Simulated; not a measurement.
# Where Mg_B puts its levels in the gap of BP (F-43m)

Aim: at which Fermi levels does Mg_B in BP (F-43m) change its charge? The model is a cell of 54 host atoms with 1 B taken out and 1 Mg put in.

Method: place-levels on r2SCAN runs: charge-transition levels and formation energies with image-charge correction and potential alignment at the atomic sites; PAW set soft_1.

### Step 1. Set-up

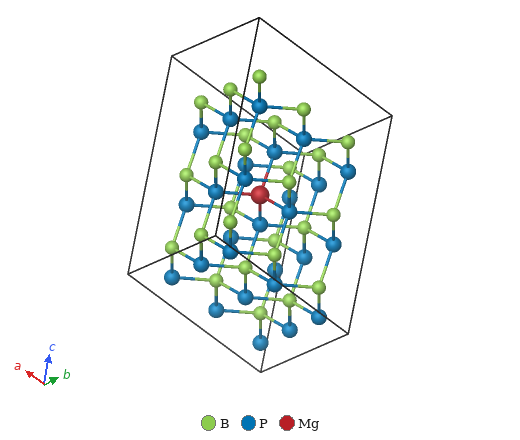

Start, viewed from a free direction; boron green, phosphorus blue, magnesium red.

The cell holds 54 atoms: 26 B, 27 P and 1 Mg. Its edges and angles: a = 9.623 Å, b = 9.623 Å, c = 9.623 Å, α = 60.0°, β = 60.0°, γ = 60.0°. It derives from BP (space group F-43m). Nearest the centre at fractional (0.667, 0.333, 0.667): Mg47 at 0.00 Å, P22 at 1.96 Å, P40 at 1.96 Å, P24 at 1.96 Å, P28 at 1.96 Å, B41 at 3.21 Å, B35 at 3.21 Å, B29 at 3.21 Å.

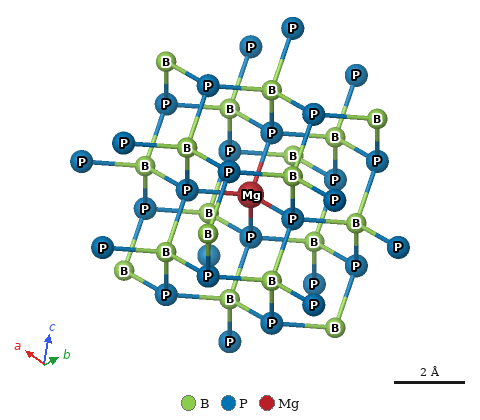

The atoms within 5 Å of the centre.

The host's dielectric constants go in as inputs: 9.31 for the electrons alone, 9.42 with the ions, computed on the host (DFPT, PBEsol, on the r2SCAN cell), and a cell off the functional's own equilibrium shifts the ionic part.

The cell's shortest repeat is 9.6 Å.

### Step 2. What was run first

A transition level is the Fermi level at which two charge states cost the same, so each charge needs its own total energy, at its own relaxed structure.

Random displacements of about 0.05 Å break the site symmetry at the start, so that the relaxation can reach a distorted minimum if there is one. Forces are taken on a 2×2×2 shifted mesh. The cell holds 1 electron more than the neutral one, with a uniform background that keeps it neutral on the whole.

The sampling was tested on the host first: at the k-points planned (1x1x1 shifted 0.25 0.25 0.25) its energy lies 0.152 eV an atom from the dense-mesh value, so the final energies take a denser sampling.

One of the inputs; charge, spin and start change from state to state.

File qm1.relax/input.yaml:

```yaml
crystal:
  lattice:
    - [0.0, 6.80455623, 6.80455623]
    - [6.80455623, 0.0, 6.80455623]
    - [6.80455623, 6.80455623, 0.0]
  atoms:
    - { symbol: B, position: [0.0, 0.0, 0.0] }
    - { symbol: P, position: [0.25, 0.25, 0.25] }
[... 2 atom lines left out ...]
    - { symbol: B, position: [0.0, 0.0, 0.66666667] }
    - { symbol: P, position: [0.25, 0.25, 0.91666667] }
[... 2 atom lines left out ...]
    - { symbol: B, position: [0.0, 0.33333333, 0.33333333] }
    - { symbol: P, position: [0.25, 0.58333333, 0.58333333] }
    - { symbol: B, position: [0.0, 0.33333333, 0.66666667] }
[... 10 atom lines left out ...]
    - { symbol: P, position: [0.58333333, 0.25, 0.58333333] }
[... 1 atom line left out ...]
    - { symbol: P, position: [0.58333333, 0.25, 0.91666667] }
    - { symbol: B, position: [0.33333333, 0.33333333, 0.0] }
    - { symbol: P, position: [0.58333333, 0.58333333, 0.25] }
[... 1 atom line left out ...]
    - { symbol: P, position: [0.58333333, 0.58333333, 0.58333333] }
    - { symbol: B, position: [0.33333333, 0.33333333, 0.66666667] }
[... 5 atom lines left out ...]
    - { symbol: B, position: [0.33333333, 0.66666667, 0.66666667] }
[... 1 atom line left out ...]
    - { symbol: B, position: [0.66666667, 0.0, 0.0] }
[... 2 atom lines left out ...]
    - { symbol: P, position: [0.91666667, 0.25, 0.58333333] }
    - { symbol: B, position: [0.66666667, 0.0, 0.66666667] }
[... 1 atom line left out ...]
    - { symbol: B, position: [0.66666667, 0.33333333, 0.0] }
[... 1 atom line left out ...]
    - { symbol: B, position: [0.66666667, 0.33333333, 0.33333333] }
[... 1 atom line left out ...]
    - { symbol: Mg, position: [0.66666667, 0.33333333, 0.66666667] }
[... 3 atom lines left out ...]
    - { symbol: B, position: [0.66666667, 0.66666667, 0.33333333] }
[... 1 atom line left out ...]
    - { symbol: B, position: [0.66666667, 0.66666667, 0.66666667] }
    - { symbol: P, position: [0.91666667, 0.91666667, 0.91666667] }
  host:
    repeats: [3, 3, 3]
    atoms:
      - { symbol: B, position: [0.0, 0.0, 0.0] }
      - { symbol: P, position: [0.75, 0.75, 0.75] }
total_charge: -1
basis:
  ecutwfc: 500
  xc_grid: 2
hamiltonian:
  xc: r2scan
  pseudopotentials: { kind: paw, paw: { folder: soft_1 } }
kpoints:
  mp_grid: { grid: [2, 2, 2], shift: [0.5, 0.5, 0.5] }
scf:
  occupations: { method: fixed }
  max_iter: 80
output:
  forces: true
  charged_corrections:
    epsilon: 9.31
    static_epsilon: 9.42
    defect_position: [0.666667, 0.333333, 0.666667]
relax:
  f_tol: 0.02
  max_steps: 80
  random_displacement: { amplitude: 0.05, seed: 8130 }
checkpoint:
  write: "../qm1.relax.run"
  compress: false
  write_wavefunctions: true
  write_every: 100000
```

Command:

```console
> dft run input.yaml --threads 4 --pin off --max-ram 7536MiB --backend cpu --events-out ev --progress --plain --runs-dir out
```

The run of this state that the levels use, under r2SCAN:

File qm1.point/input.yaml:

```yaml
crystal:
  checkpoint: "../qm1.relax.run"
  host: checkpoint
total_charge: -1
basis:
  ecutwfc: 500
  xc_grid: 2
hamiltonian:
  xc: r2scan
  pseudopotentials: { kind: paw, paw: { folder: soft_1 } }
kpoints:
  mp_grid: { grid: [2, 2, 2], shift: [0.5, 0.5, 0.5] }
scf:
  occupations: { method: fixed }
  max_iter: 80
output:
  forces: true
  eigenvalues: true
  charged_corrections:
    epsilon: 9.31
    static_epsilon: 9.42
    defect_position: [0.666667, 0.333333, 0.666667]
  eigenstates: { localisation: true }
  populations: true
  band_densities: [{ bands: [v1, v1] }, { bands: [c1, c1] }]
  write_density: true
  write_potential: true
  volumetric_format: npy
  elf: true
checkpoint:
  read: "../qm1.relax.run"
  write: "../qm1.point.run"
  compress: false
  write_wavefunctions: false
  write_every: 100000
```

Relaxations under r2SCAN at a 2×2×2 shifted mesh; times on 4 threads of Arm Neoverse V2, shared host:

| charge | moment (μB) | occupations | outcome | steps | largest displacement against the far atoms (Å) | time |
| --- | --- | --- | --- | --- | --- | --- |
| −1 | 0 | fixed | converged | 6 | 0.27 | 2.6 min |
| 0 | 1 | fixed | converged | 9 | 0.32 | 11 min |
| +1 | 0 | fixed | converged | 9 | 0.36 | 3.9 min |
| +1 | 2 | fixed | converged | 8 | 0.34 | 8.7 min |

Single points under r2SCAN at a 2×2×2 shifted mesh; times on 4 threads of Arm Neoverse V2, shared host:

| charge | moment (μB) | occupations | outcome | time |
| --- | --- | --- | --- | --- |
| −1 | 0 | fixed | converged | 26 s |
| 0 | 1 | fixed | converged | 54 s |
| +1 | 0 | fixed | converged | 27 s |
| +1 | 2 | fixed | converged | 54 s |

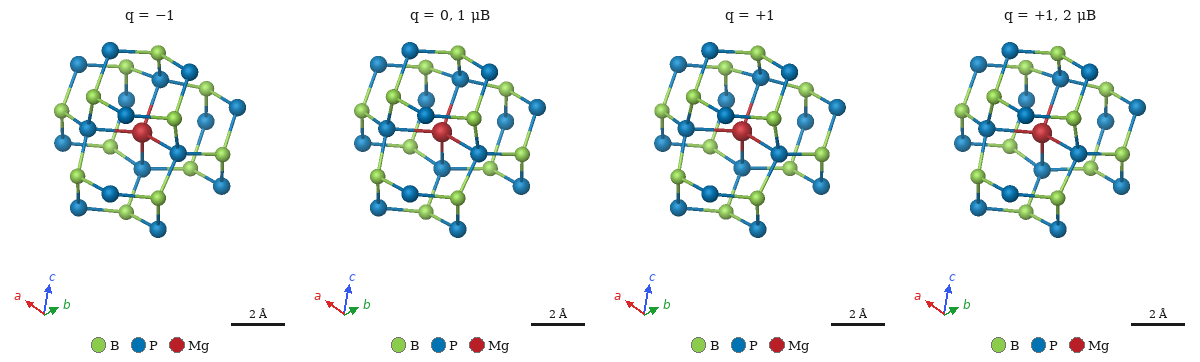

The structures near the centre after relaxation with r2SCAN, by charge.

Distances (Å) from Mg47 to the nearest atoms after relaxation with r2SCAN:

| charge | moment (μB) | 1. | 2. | 3. | 4. | 5. | 6. |
| --- | --- | --- | --- | --- | --- | --- | --- |
| −1 | 0 | P 2.23 | P 2.23 | P 2.23 | P 2.23 | B 3.24 | B 3.24 |
| 0 | 1 | P 2.24 | P 2.26 | P 2.26 | P 2.27 | B 3.22 | B 3.22 |
| +1 | 0 | P 2.25 | P 2.28 | P 2.29 | P 2.30 | B 3.18 | B 3.18 |
| +1 | 2 | P 2.28 | P 2.28 | P 2.28 | P 2.28 | B 3.23 | B 3.23 |

### Step 3. place-levels, r2SCAN

A charged cell interacts with its images and the background, and its potential has another zero than the host's. place-levels removes the first by a point-charge model, screened by the static dielectric constant since the ions have relaxed around the charge, and the second by comparing potentials at atoms far from the defect.

The host is a run of the defect-free crystal in the same cutoffs, grids and k-points, so that basis and sampling errors cancel in part in the differences. The host is run in a cell of 2 atoms on a matching mesh. Its band edges are searched through the zone by a band path, so the gap is smaller than, or equal to, that on the mesh. Chemical potentials are energies per atom of B (alpha-rhombohedral (B12)) and Mg (hcp), run with the same functional and cutoff.

File levels.point.yaml:

```yaml
host:
  run: host.point.run
states: [qm1.point.run, q0_M1.point.run, qp1.point.run, qp1_M2.point.run]
geometry_from:
  qm1.point.run: qm1.relax.run
  q0_M1.point.run: q0_M1.relax.run
  qp1.point.run: qp1.relax.run
  qp1_M2.point.run: qp1_M2.relax.run
  host.point.run: host.relax.run
chemical_potentials:
  B:
    energy: -156.554104
    dataset: <sha256 of the dataset>
  Mg:
    energy: -1926.407918
    dataset: "<sha256 of the dataset>"
epsilon: 9.31
static_epsilon: 9.42
vertical:
  - { from: qm1.point.run, to: qm1.point_neutral.run }
  - { from: qp1.point.run, to: qp1.point_neutral.run }
  - { from: qp1_M2.point.run, to: qp1_M2.point_neutral.run }
```

Command:

```console
> dft place-levels levels.point.yaml -- --threads 4 --pin off --max-ram 7536MiB
```

Numbers of over 12 decimals in the logs are rounded to 6 here.

Output:

```text
[... repeated set-up lines and file paths are left out, and long positions are rounded to six places ...]
(+1/0) 0.039 eV above the valence edge, 1.368 eV under the conduction edge
(0/-1) 0.514 eV above the valence edge, 0.893 eV under the conduction edge
formation energy of charge +1: +4.776 eV with the Fermi level at the valence edge
formation energy of charge 0: +4.815 eV with the Fermi level at the valence edge
formation energy of charge -1: +5.330 eV with the Fermi level at the valence edge
vertical -1 to 0: no energy, since no alignment is typed
  the change from vertical[0].from (qm1.point.run) to vertical[0].to (qm1.point_neutral.run): by its potential at epsilon 9.31 it stands at 0.644 0.285 0.630, with an rms radius of about 2.9 Å (1.8 1.5 1.7 Å across the planes of the cell's vectors); [...]
vertical +1 to 0: no energy, since no alignment is typed
  the change from vertical[1].from (qp1.point.run) to vertical[1].to (qp1.point_neutral.run): by its potential at epsilon 9.31 it stands at 0.606 0.278 0.620, with an rms radius of about 3.3 Å (1.8 1.9 2.0 Å across the planes of the cell's vectors); [...]
vertical +1 to 0: no energy, since no alignment is typed
  the change from vertical[2].from (qp1_M2.point.run) to vertical[2].to (qp1_M2.point_neutral.run): by its potential at epsilon 9.31 it stands at 0.595 0.269 0.602, with an rms radius of about 2.0 Å (1.0 1.3 1.3 Å across the planes of the cell's vectors); [...]
  edges by r2scan, gap 1.407 eV; the host is sampled to repeats of 19.25 Å
  the defect's cells are sampled to repeats of 19.25 Å, like sampling
  charge +1: -26524.8976 eV with its correction of +0.267 eV, at epsilon 9.42, aligned at sites: +0.0100 eV, mean over 19 atomic sites at or beyond 4.81 Å from the defect at [0.6667, 0.3333, 0.6667], with +0.000000 for the charge's moments and without [...]
  charge 0: +0.000 eV for its dipole among its images, +0.056 omitted
  charge -1: -26505.8853 eV with its correction of +0.113 eV, at epsilon 9.42, aligned at sites: +0.1447 eV, mean over 19 atomic sites at or beyond 4.81 Å from the defect at [0.6667, 0.3333, 0.6667], with +0.000000 for the charge's moments and without [...]
  charge +1: states[2] (qp1.point.run) stands 0.044 eV higher, with a moment of 0.00 μB against 2.00
  of states[3] (qp1_M2.point.run): its alignment with the host at atomic sites is doubtful: the mean over the far sites moves by -0.0773 eV from their farther parts to their nearer, more than 0.05 eV. [...]
  of states[1] (q0_M1.point.run): its alignment with the host at atomic sites is doubtful: the mean over the far sites moves by +0.0710 eV from their farther parts to their nearer, more than 0.05 eV. [...]
  of states[0] (qm1.point.run): it parts from the run at its places by a charge that spreads by about 1.8 Å along one vector (1.4 Å or more is wide), by its potential at epsilon 9.31, taken for that of held ions (one typed too small widens it), where the cell [...]
  of states[2] (qp1.point.run): it parts from the run at its places by a charge that spreads by about 2 Å along one vector (1.4 Å or more is wide), by its potential at epsilon 9.31, taken for that of held ions (one typed too small widens it), where the cell [...]
  of vertical[0].from (qm1.point.run): it parts from the run at its places by a charge that spreads by about 1.8 Å along one vector (1.4 Å or more is wide), by its potential at epsilon 9.31, taken for that of held ions (one typed too small widens it), where [...]
  of vertical[0].to (qm1.point_neutral.run): band_overlap_at_count; stability_check_not_made
  of vertical[1].from (qp1.point.run): band_overlap_at_count; of the run under geometry_from: band_overlap_at_count; [...]
  of vertical[1].to (qp1.point_neutral.run): band_overlap_at_count; stability_check_not_made
  of vertical[2].from (qp1_M2.point.run): stability_check_not_made
  of vertical[2].to (qp1_M2.point_neutral.run): band_overlap_at_count; stability_check_not_made
```

Elapsed: 0.43 s, on 4 threads of Arm Neoverse V2, shared host.

Levels between the charges placed, in eV above the valence top:

|  | gap (eV) | (+1/0) | (0/−1) |
| --- | --- | --- | --- |
| r2SCAN | 1.41 | 0.04 | 0.51 |

Corrections by state:

| charge | moment (μB) | image terms and alignment (eV) | band filling (eV) | ε used | over the lowest of its charge, as the program ranks them, band filling apart (eV) |
| --- | --- | --- | --- | --- | --- |
| +1 | 2.0 | 0.267 | - | 9.42 | 0.000 |
| 0 | 1.0 | 0.000 | - | - | 0.000 |
| −1 | 0.0 | 0.113 | - | 9.42 | 0.000 |
| +1 | 0.0 | 0.247 | - | 9.42 | 0.044 |

The charged structures listed were also run neutral, and place-levels reads from each pair, by the potential or the spins, how wide the charge is by which they differ; that can be the carrier of either run.

| charge | rms radius (Å) | spread where it is widest against the cell (Å) | wide from (Å) | reading |
| --- | --- | --- | --- | --- |
| +1 | 2.0 | 1.28 | 1.36 | narrow |
| −1 | 2.9 | 1.85 | 1.36 | wide |

The neutral runs of these pairs need not share the spin of the lowest neutral state, and very wide values only mean spread over the cell.

From the program's caveats on the states, each cut to its opening words:

- charge +1 (2 μB): its alignment with the host at atomic sites is doubtful: the mean over the far sites moves by -0.0773 eV from their farther parts to their nearer, more than [...]
- charge +1 (2 μB), 0 (1 μB): flagged: stability check not made
- charge 0 (1 μB): its alignment with the host at atomic sites is doubtful: the mean over the far sites moves by +0.0710 eV from their farther parts to their nearer, more than [...]
- charge 0 (1 μB): the far atoms show a dipole or second moment of the defect's charge, for which the correction takes or leaves out 0.056 eV: further moments aren't read, and [...]
- charge 0 (1 μB), +1: filled levels lie above empty ones at the fixed electron count
- charge −1: it parts from the run at its places by a charge that spreads by about 1.8 Å along one vector (1.4 Å or more is wide), by its potential at epsilon 9.31, taken [...]
- charge −1: its alignment with the host at atomic sites is doubtful: the mean over the far sites moves by +0.2087 eV from their farther parts to their nearer, more than [...]
- charge +1: it parts from the run at its places by a charge that spreads by about 2 Å along one vector (1.4 Å or more is wide), by its potential at epsilon 9.31, taken for [...]
- charge +1: its alignment with the host at atomic sites is doubtful: the mean over the far sites moves by -0.0587 eV from their farther parts to their nearer, more than [...]

The host's formation energy from the elements is -0.484 eV per atom; it sets how far the chemical potentials can move.

Limit set by the element alone; other compounds of these elements are not counted. Chemical potentials from the elements' reference states: B 0.00 eV, P -0.97 eV, Mg 0.00 eV. Formation energy by charge state (B-rich; gap 1.41 eV):

| charge | at valence top (eV) | at conduction bottom (eV) | correction included (eV) |
| --- | --- | --- | --- |
| +1 | 4.78 | 6.18 | 0.27 |
| 0 | 4.82 | 4.82 | 0.00 |
| −1 | 5.33 | 3.92 | 0.11 |

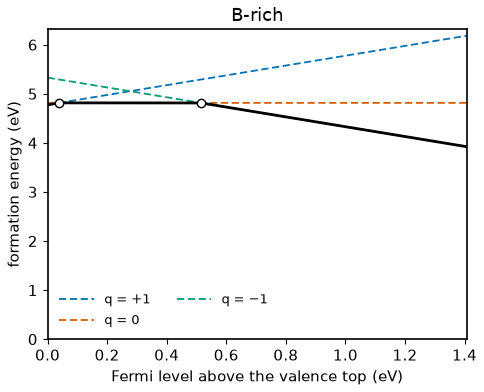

Formation energy against Fermi level; the thick line follows the lowest charge state and circles mark the transition levels.

Limit set by the element alone; other compounds of these elements are not counted. Chemical potentials from the elements' reference states: P 0.00 eV, B -0.97 eV, Mg 0.00 eV. Formation energy by charge state (P-rich; gap 1.41 eV):

| charge | at valence top (eV) | at conduction bottom (eV) | correction included (eV) |
| --- | --- | --- | --- |
| +1 | 3.81 | 5.22 | 0.27 |
| 0 | 3.85 | 3.85 | 0.00 |
| −1 | 4.36 | 2.95 | 0.11 |

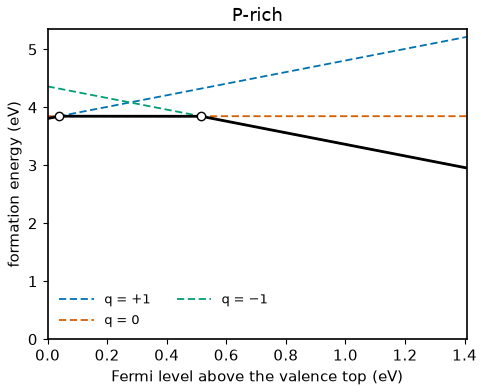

Formation energy against Fermi level; the thick line follows the lowest charge state and circles mark the transition levels.

The charge transition levels (eV, zero at the valence-band top of the host):

|  | conduction bottom | valence top |
| --- | --- | --- |
| Mg_B | 1.41 | 0.00 |

|  | level | energy (eV) |
| --- | --- | --- |
| Mg_B | (+1/0) | 0.04 |
| Mg_B | (0/−1) | 0.51 |

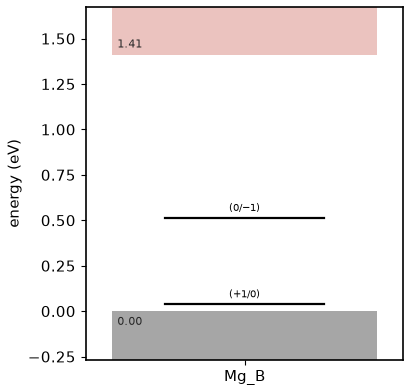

Charge transition levels. Shaded: valence and conduction bands.

### Step 4. Outcome

```yaml
gap_of_the_host: 1.41 eV (r2SCAN)
level_plus_1_over_0: 0.04 eV above the valence top
level_0_minus_1: 0.51 eV above the valence top
lowest_of_the_charges_placed_just_above_the_valence_top_0p02_ev: +1
lowest_of_the_charges_placed_just_below_the_conduction_bottom_0p02_ev: −1
lowest_formation_energy_at_mid_gap_of_the_charges_run_b_rich: 4.63 eV
lowest_formation_energy_at_mid_gap_of_the_charges_run_p_rich: 3.66 eV
```

**Reading.** Of the charges placed (−1, 0 and +1), the lowest changes at 0.04 eV (+1/0) and 0.51 eV (0/−1) above the valence top, in a gap of 1.41 eV. (+1/0) lies nearer to a band edge than the share of the finite-size correction in it (0.27 eV), and that correction holds for a localised charge alone. (+1/0) lies 0.04 eV from a band edge, less than the doubt on such levels. Charges above +1 and below −1 were not placed, so these runs say nothing of levels that involve them. States placed: +1 at 2 μB and 0 μB; 0 at 1 μB; −1 at 0 μB. Other spin states or structures, where not listed, weren't placed. Mg is taken at its element; compounds, which aren't counted here, bound the chemical potentials and would shift these formation energies. The program doubts the alignment of potentials for at least one state, a sign that the cell is small. Keep in mind: r2SCAN makes the gap too small and tends to spread out bound carriers.

[Logs are printed without paths, hosts, clocks, repeated set-up lines and the standing remarks that a program may print on its own settings, such as how far it seeks lower states.]

[Hosts, paths, dates, database ids (printed as entryN), source tags and the programs' standing remarks are cut or masked in the printed files.]

[Where a table of states has a column of steps, it counts the stored structures, which are thinned; the runs took as many ionic steps or more.]

[A defect's name tells the site on which it was built; relaxed atoms can leave that site.]

[For some hosts the program warned that the k-mesh of the response run may be too coarse for force constants and the static dielectric constant; such warnings are not shown here.]
